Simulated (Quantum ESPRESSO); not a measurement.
# BaCr₂As₂ seen along its three axes

BaCr₂As₂ in the tetragonal space group I4/mmm, a = 4.042 Å and c = 12.812 Å. Cell and atoms were relaxed with PBEsol in Quantum ESPRESSO.

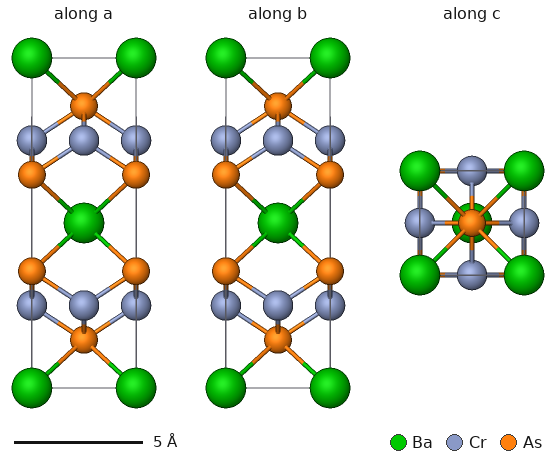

Down c the outline of the cell is a square, 4.04 Å on a side. The other two views show the cell's height c = 12.81 Å.

Atoms that lie behind one another merge in such a view: the 27 balls drawn show at 17 places down a, 17 places down b and 9 places down c.

The run (Quantum ESPRESSO's pw.x, cell relaxation, PBEsol, spin-polarised, BaCr2As2, 5 atoms, k-mesh 8×8×8, cutoff 612.3 eV) took 14 min on 8 MPI ranks of Arm Neoverse V2, shared host.

[This study's Quantum ESPRESSO runs used version 7.5.]
